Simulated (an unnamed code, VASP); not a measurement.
## MnSi in two plane-wave programs

Wanted: the spread between two codes on one cell, functional and k mesh. The cell is taken from a series of runs on this material, whose earlier steps may have relaxed or scaled it; both programs get it as it stands.

Main program and level: unnamed code; plane waves, with VASP 6.6.1 beside it; single point at PBE.

In doubt: warnings of the run leave room for a lower electronic state, so energies may not be the lowest and differences between runs may mislead.

## Step 1: Starting point

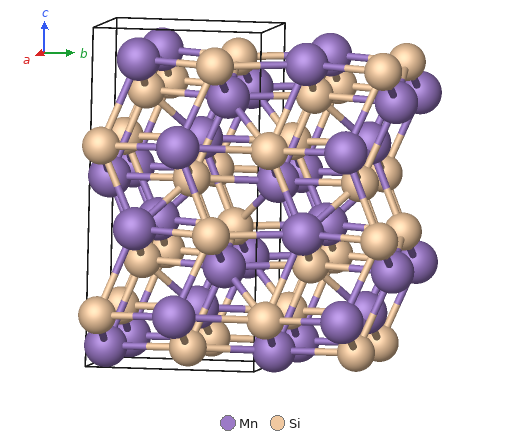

Start, viewed slightly off an axis; manganese light purple, silicon light orange. 2×2×1 cells are drawn.

## Step 2: unnamed code: single point, PBE

The unnamed code runs on its default PAW (the set named soft_2) files.

With cell and atoms fixed, the geometry can't cause a difference; cores, projectors, grids and the points listed under the comparison can.

Input file input.yaml:

```yaml
crystal:
  lattice:
    - [4.548, 0.0, 0.0]
    - [0.0, 4.548, 0.0]
    - [0.0, 0.0, 9.096]
  atoms:
    - { symbol: Mn, position: [0.138, 0.138, 0.069], spin: 3.5 }
    - { symbol: Mn, position: [0.138, 0.138, 0.569], spin: -3.5 }
    - { symbol: Mn, position: [0.362, 0.862, 0.319], spin: 3.5 }
    - { symbol: Mn, position: [0.362, 0.862, 0.819], spin: -3.5 }
    - { symbol: Mn, position: [0.638, 0.362, 0.431], spin: 3.5 }
    - { symbol: Mn, position: [0.638, 0.362, 0.931], spin: -3.5 }
    - { symbol: Mn, position: [0.862, 0.638, 0.181], spin: -3.5 }
    - { symbol: Mn, position: [0.862, 0.638, 0.681], spin: 3.5 }
    - { symbol: Si, position: [0.846, 0.846, 0.423] }
    - { symbol: Si, position: [0.846, 0.846, 0.923] }
    - { symbol: Si, position: [0.654, 0.154, 0.173] }
    - { symbol: Si, position: [0.654, 0.154, 0.673] }
    - { symbol: Si, position: [0.346, 0.654, 0.077] }
    - { symbol: Si, position: [0.346, 0.654, 0.577] }
    - { symbol: Si, position: [0.154, 0.346, 0.327] }
    - { symbol: Si, position: [0.154, 0.346, 0.827] }
hamiltonian:
  xc: pbe
  pseudopotentials: { kind: paw }
magnetization:
  spin_polarized: true
kpoints:
  mp_grid: { grid: [8, 8, 4] }
scf:
  occupations: { method: fermi_dirac, width: 0.15 }
  n_extra_bands: 24
output:
  forces: true
  stress: true
  eigenvalues: true
```

The run is started by

```console
dft run input.yaml --threads 4 --pin off --max-ram 9216MiB --backend cpu --events-out ev --progress --plain --runs-dir out
```

Numbers of over 12 decimals in the logs are rounded to 6 here.

What it wrote:

```text
scf.n_extra_bands = 24 over 76 filled bands (N_el = 152.0): the run solves 100 bands
Engine: dft, aarch64-unknown-linux-gnu
Pseudopotentials: kind: paw
Pseudopotential: Mn, paw, valence charge 15, recommended cutoff 420 eV (normal), Mn.paw
Pseudopotential: Si, paw, valence charge 4, recommended cutoff 420 eV (normal), Si.paw
Functional definition: PBE
  parameter kappa = 0.804
  parameter beta = 0.066725
  exchange = pbe_x(kappa = kappa, mu = beta*pi^2/3)
  correlation = pbe_c(beta = beta)
Crystal: 16 atoms, lattice volume = 188.144 Å³
Basis set: ecut = 420 eV, 3679 PW (Γ), exchange–correlation on 64×64×128 points (8 copies of the dense FFT grid, shifted against one another)
Bands: 100, of which v1, the nominal top of the filled ones, is band 76 counted from 1 (75 counted from 0)
Symmetry: 2 space group operations
Space group: P21 (ITA 4), of the structure as read, at distance tolerance 5.7e-5 Å
Magnetic group: BNS 4.10 (UNI 17), of the structure as read, at distance tolerance 5.7e-5 Å
k-points: 90 of 256 (time reversal used)
Non-local potential: Mn, projectors of the file, l = 0: 3, l = 1: 2, l = 2: 3, l = 3: 1
Non-local potential: Si, projectors of the file, l = 0: 2, l = 1: 2, l = 2: 2
PAW form: soft (Blöchl's): semilocal exchange-correlation on the pseudo side does not see the compensation charge
PAW one-centre angular grid: Mn, 590 points (default); XC on 64 Gauss nodes
PAW one-centre angular grid: Si, 110 points (default); XC on 64 Gauss nodes
Initial density: superposition of atomic densities (chi_scale 0.1, normalization cell)
Starting moments: Σ|m| = 28 μB on 8 of 16 sites
Starting magnetic order: antiferromagnet; a translation exchanges its spin sublattices: spin-degenerate at every k-point
Initial wavefunctions: pseudopotential atomic-orbital guess
Functional: x = pbe(κ = 0.804, μ = 0.219515), c = pbe(β = 0.066725)
SCF iter   1: F=—  HF=-36290.265653 eV  |F-HF|=—  |Δ(HF+E_count)|=         —  Δρ=1.79e-1 (↑1.79e-1 ↓1.79e-1)  dr2=1.44e1  dr2_m=5.10e1  M=0.000 μB ∫|m|=8.833 μB  β_m=0.30  ethr=3.10e-3  ⟨swp⟩=6.2  Hψ=34319  notcnv=0  defer=26
Mixer restart at iter 1: flushing history
preconditioner: auto → Kerker (q_TF=auto, 2.633 Å⁻¹)  [metal: Δε(μ)=0.001 eV  Ē_g=6.718 eV  σ=0.150 eV  W_gap=0.00  n_scr=54 (ndim 8)  ℏωp=25.4 eV  f_vac=0.000  D(μ)=14.52/eV (n_scr^D=174)]
spin=Collinear: Kerker preconditioning applied to the charge; magnetization (m = ρ↑ − ρ↓) channel mixes plain (no charge-response kernel on spin).
SCF iter   2: F=—  HF=-36277.584453 eV  |F-HF|=—  |Δ(HF+E_count)|=    1.27e1  Δρ=1.08e-1 (↑1.08e-1 ↓1.08e-1)  dr2=1.71e0  dr2_m=1.96e1  M=0.000 μB ∫|m|=10.192 μB  β_m=0.49  ethr=3.10e-3  ⟨swp⟩=3.6  Hψ=18812  notcnv=0  defer=8
SCF iter   3: F=—  HF=-36284.305266 eV  |F-HF|=—  |Δ(HF+E_count)|=    6.72e0  Δρ=5.65e-2 (↑5.65e-2 ↓5.65e-2)  dr2=9.31e-1  dr2_m=5.28e0  M=0.000 μB ∫|m|=8.116 μB  β_m=0.65  ethr=1.13e-3  ⟨swp⟩=3.4  Hψ=18674  notcnv=0  defer=7
SCF iter   4: F=—  HF=-36284.732111 eV  |F-HF|=—  |Δ(HF+E_count)|=   4.27e-1  Δρ=1.46e-2 (↑1.46e-2 ↓1.46e-2)  dr2=5.85e-1  dr2_m=2.93e-1  M=0.000 μB ∫|m|=5.658 μB  β_m=0.82  ethr=6.13e-4  ⟨swp⟩=2.2  Hψ=16433  notcnv=0  defer=67
SCF iter   5: F=—  HF=-36284.282904 eV  |F-HF|=—  |Δ(HF+E_count)|=   4.49e-1  Δρ=1.60e-2 (↑1.60e-2 ↓1.60e-2)  dr2=1.36e0  dr2_m=1.02e-1  M=0.000 μB ∫|m|=4.177 μB  β_m=0.91  ethr=3.85e-4  ⟨swp⟩=3.3  Hψ=15951  notcnv=0  defer=68
SCF iter   6: F=—  HF=-36284.718440 eV  |F-HF|=—  |Δ(HF+E_count)|=   4.36e-1  Δρ=1.20e-2 (↑1.20e-2 ↓1.20e-2)  dr2=3.20e-1  dr2_m=1.64e-1  M=0.000 μB ∫|m|=4.563 μB  β_m=0.96  ethr=3.85e-4  ⟨swp⟩=2.0  Hψ=15063  notcnv=0  defer=108
SCF iter   7: F=—  HF=-36284.819395 eV  |F-HF|=—  |Δ(HF+E_count)|=   1.01e-1  Δρ=1.36e-2 (↑1.36e-2 ↓1.36e-2)  dr2=3.39e-1  dr2_m=2.32e-1  M=0.000 μB ∫|m|=5.425 μB  β_m=0.83  ethr=2.11e-4  ⟨swp⟩=2.2  Hψ=17444  notcnv=0  defer=108
SCF iter   8: F=—  HF=-36284.808466 eV  |F-HF|=—  |Δ(HF+E_count)|=   1.09e-2  Δρ=9.10e-3 (↑9.10e-3 ↓9.10e-3)  dr2=3.23e-1  dr2_m=6.30e-2  M=0.000 μB ∫|m|=6.552 μB  β_m=0.99  ethr=2.11e-4  ⟨swp⟩=2.0  Hψ=12583  notcnv=0  defer=109
SCF iter   9: F=—  HF=-36284.783986 eV  |F-HF|=—  |Δ(HF+E_count)|=   2.45e-2  Δρ=2.20e-3 (↑2.20e-3 ↓2.20e-3)  dr2=1.93e-2  dr2_m=3.92e-3  M=0.000 μB ∫|m|=7.323 μB  β_m=0.99  ethr=2.11e-4  ⟨swp⟩=2.0  Hψ=13378  notcnv=0  defer=109
SCF iter  10: F=—  HF=-36284.783390 eV  |F-HF|=—  |Δ(HF+E_count)|=   5.96e-4  Δρ=9.19e-4 (↑9.19e-4 ↓9.19e-4)  dr2=4.00e-3  dr2_m=6.58e-4  M=0.000 μB ∫|m|=6.935 μB  β_m=1.00  ethr=1.27e-5  ⟨swp⟩=2.1  Hψ=13103  notcnv=0  defer=109
SCF iter  11: F=—  HF=-36284.783358 eV  |F-HF|=—  |Δ(HF+E_count)|=   3.12e-5  Δρ=4.39e-4 (↑4.39e-4 ↓4.39e-4)  dr2=6.73e-5  dr2_m=3.15e-4  M=0.000 μB ∫|m|=7.044 μB  β_m=1.00  ethr=2.63e-6  ⟨swp⟩=2.1  Hψ=12071  notcnv=0  defer=108
[...]
SCF iter  11: F=—  HF=-36284.921937 eV  |F-HF|=—  |Δ(HF+E_count)|=   4.89e-6  Δρ=2.42e-5 (↑1.90e-5 ↓2.42e-5)  dr2=2.86e-6  dr2_m=2.80e-8  M=-7.522 μB ∫|m|=8.793 μB  β_m=0.85  ethr=7.89e-9  ⟨swp⟩=1.5  Hψ=20974  notcnv=0  defer=235
SCF iter  12: F=—  HF=-36284.921937 eV  |F-HF|=—  |Δ(HF+E_count)|=   4.58e-7  Δρ=1.42e-5 (↑5.95e-6 ↓1.42e-5)  dr2=7.01e-7  dr2_m=3.39e-8  M=-7.521 μB ∫|m|=8.792 μB  β_m=0.81  ethr=1.88e-9  ⟨swp⟩=3.0  Hψ=39059  notcnv=0  defer=235
SCF iter  13: F=—  HF=-36284.921937 eV  |F-HF|=—  |Δ(HF+E_count)|=   6.33e-8  Δρ=4.12e-6 (↑1.40e-6 ↓4.12e-6)  dr2=4.52e-8  dr2_m=4.61e-9  M=-7.521 μB ∫|m|=8.792 μB  β_m=0.64  ethr=4.61e-10  ⟨swp⟩=2.0  Hψ=22868  notcnv=0  defer=235
SCF iter  14: F=-36284.921937 eV  HF=-36284.921937 eV  |F-HF|=7.95e-9  |Δ(HF+E_count)|=  8.88e-10  Δρ=1.18e-6 (↑1.18e-6 ↓9.66e-7)  dr2=9.19e-9  dr2_m=7.66e-11  M=-7.521 μB ∫|m|=8.792 μB  ethr=2.98e-11  ⟨swp⟩=5.4  Hψ=62886  notcnv=0
SCF 2 converged in 14 iterations: F = -36284.921937 eV  dr2 = 9.19e-9
  greatest PAW one-centre occupation: 1.000 electrons in one spin orbital (limit 2), on the Mn atom at site 4 (counted from 0), in its partial waves of l = 0
WARN: the run's close named another order or size of the moments than the input gives or it holds, and an SCF from ferromagnetic starting moments (-3.50, -3.50, -3.50, -3.50, -3.50, -3.50, -3.50, -3.50, 0.00, 0.00, 0.00, 0.00, 0.00, 0.00, 0.00, 0.00 Bohr magnetons, atom by atom) closed 138.62 meV lower in free energy than the state that the run had reached: every number and product of the report is of that SCF, unles [...]
SCF converged after 14 iterations
Magnetization: -7.5209 μB (72.2395 up, 79.7605 down)
Absolute magnetization: 8.7921 μB (∫|ρ↑−ρ↓|, with the PAW one-centre terms)
Spin contamination: 0.1434 ħ² per cell (⟨S²⟩ above its minimum at these occupations)
Per-site moments (μB) at R_I (Å): [(-0.958939, 0.948829), (-0.958941, 0.948829), (-0.958937, 0.948829), (-0.958938, 0.948829), (-0.958937, 0.948829), (-0.958938, 0.948829), (-0.958941, 0.948829), (-0.958939, 0.948829), (0.041187, 0.948829), (0.041187, 0.948829), (0.041187, 0.948829), (0.041187, 0.948829), (0.041187, 0.948829), (0.041187, 0.948829), (0.041187, 0.948829), (0.041187, 0.948829)]
Free energy (F): -36284.921937 eV
Harris-Foulkes:  -36284.921937 eV  (|F-HF|=7.95e-9)
Internal energy: -36283.994451 eV  (E = F + TS)
E sigma→0 (E₀):  -36284.458194 eV
Entropy (-TS):   -0.927486 eV (-57.968 meV/atom)
Fermi energy:    15.732264 eV
--- Per-component energies (eV) ---
  E_band       = -1485.268126
  E_kinetic    = 2831.142162
  E_local      = -17214.726920  (includes V_loc(G=0)·N_el)
  E_nonlocal   = 2104.539810
  E_hartree    = 7383.697789
  E_xc         = -1380.797443
  E_vxc        = -1578.841950  (∫ρ·V_xc dr)
  E_paw        = -14491.064735  (= ΣΔE_a)
  E_vpaw       = -2394.764574  (= ΣTr[D̂ρ^β])
  E_aug_tail   = -0.000026  (compensation charges beyond the density's cutoff)
  E_ewald      = -15516.785089
  E_smearing   = -0.927486  (= −TS)
  E_closure    = 0.000000  (closes the sum)
  Σ components = -36284.921937   (vs F -36284.921937, Δ=0.00e0)
--- Forces (eV/Å), atoms counted from 1 ---
  atom   1  Mn    -0.11584819    -0.11584969    -0.11585250
  atom   2  Mn    -0.11584866    -0.11584934    -0.11585064
  atom   3  Mn     0.11585175     0.11585067    -0.11584889
  atom   4  Mn     0.11585202     0.11585069    -0.11584830
  atom   5  Mn    -0.11585175     0.11585067     0.11584889
  atom   6  Mn    -0.11585202     0.11585069     0.11584830
  atom   7  Mn     0.11584866    -0.11584934     0.11585064
  atom   8  Mn     0.11584819    -0.11584969     0.11585250
  atom   9  Si    -0.06150403    -0.06149863    -0.06149778
  atom  10  Si    -0.06150096    -0.06149595    -0.06150173
  atom  11  Si     0.06148724     0.06149235    -0.06149161
  atom  12  Si     0.06148859     0.06149369    -0.06148966
  atom  13  Si    -0.06148859     0.06149369     0.06148966
  atom  14  Si    -0.06148724     0.06149235     0.06149161
  atom  15  Si     0.06150403    -0.06149863     0.06149778
  atom  16  Si     0.06150096    -0.06149595     0.06150173
  max |Σ_I F_I| component: 1.24e-5 eV/Å
--- Stress (GPa, compression-positive) ---
       -4.236629       0.000000       0.000025
        0.000000      -4.236629       0.000000
        0.000025       0.000000      -4.236628
  P = ⅓ Tr σ = -4.2366 GPa (-42.366 kbar)
--- Band table (eV; the first three rows and the last of 180) ---
  k-point 0 ↑: bands = [... 72 lower, 16.2821, 16.3502, 16.3502, 16.3502, 16.5920, 16.5920, 16.6629, 16.6629, ... 20 higher]
  k-point 1 ↑: bands = [... 72 lower, 16.2122, 16.2581, 16.3924, 16.4861, 16.5546, 16.6175, 16.6204, 16.6550, ... 20 higher]
  k-point 2 ↑: bands = [... 72 lower, 16.2118, 16.2118, 16.5141, 16.5141, 16.5621, 16.5621, 16.6330, 16.6330, ... 20 higher]
  k-point 89 ↓: bands = [... 72 lower, 14.8172, 14.8172, 14.8172, 14.8172, 15.1100, 15.1100, 15.1100, 15.1100, ... 20 higher]
```

The job ended after 10 min (4 threads of Arm Neoverse N1, shared host; peak memory 2.4 GiB).

The run ends at a pressure of -4.24 GPa, with forces up to 0.20 eV/Å.

[end of part 1 of 2]

[Lines on the potential files, build, host, timing and source positions are cut from VASP's logs without a mark.]

[Logs are printed without paths, hosts, clocks, repeated set-up lines and the standing remarks that a program may print on its own settings, such as how far it seeks lower states.]

[Hosts, paths, dates, database ids (printed as entryN), source tags and the programs' standing remarks are cut or masked in the printed files.]
